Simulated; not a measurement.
# Effective band structure of Sc

Sc, tetragonal, space group P4/nmm (No. 129); a = 5.423 Å and c = 3.435 Å. Its primitive cell is four times as large as that of a simpler lattice with one atom a cell, if the small shifts of its atoms are ignored. Each dot is a state; its area is the share of a small-cell state that it holds at that k. Taken from an LDA calculation by the program (a plane-wave cutoff of 420 eV and 6 × 6 × 10 k-points). Zero is the Fermi level. Labels are those of the small cell's zone, taken as ideal and cubic; the true cell is far from cubic, so points that a cubic lattice makes alike can differ here.

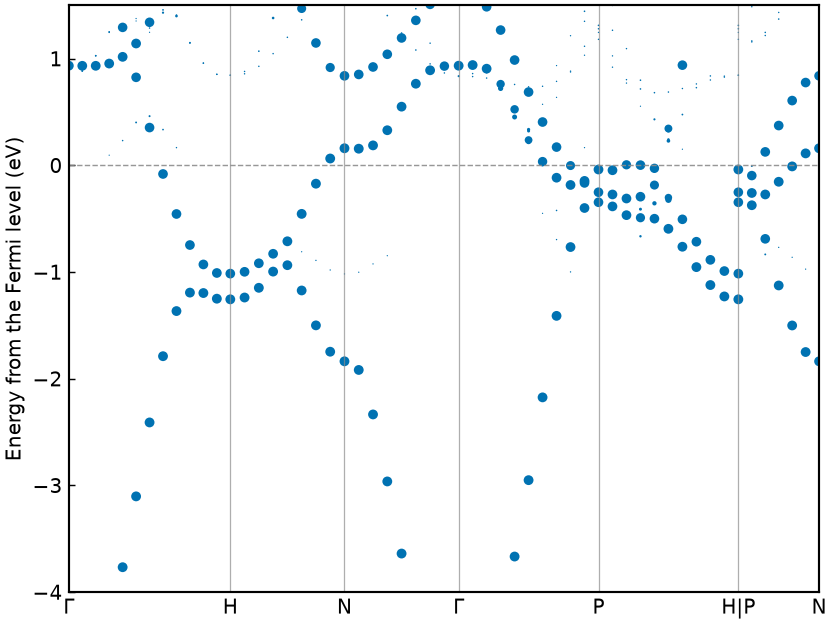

Levels that hold at least 0.8 of a state, those at one energy counted together, carry 98 % of the filled weight down to −4.0 eV, fragments under one half 2 %. The small cell's filled bands are therefore still easy to follow. Deeper bands aren't counted, and may be mixed less or more.

## Questions

1. Why are some of the bands faint?

## Answers

1. The true cell is four times as large, so four wave vectors of the small cell fold onto one, and the distortion mixes their states. A state's shares over them add up to one. A state that is faint here has its weight at the others.

At this cell the functional itself gives a pressure of −5 GPa. Spin–orbit coupling is left out. This is not the usual form of Sc, which has the space group P6₃/mmc.

Run time: 6.5 s on 4 threads of Intel Xeon Platinum 8375C at 2.90GHz (Ice Lake), shared host (SCF, states at listed k-points, bands and DOS, LDA, Sc, 4 atoms, k-mesh 6×6×10, cutoff 420 eV, dense mesh 10×10×14).
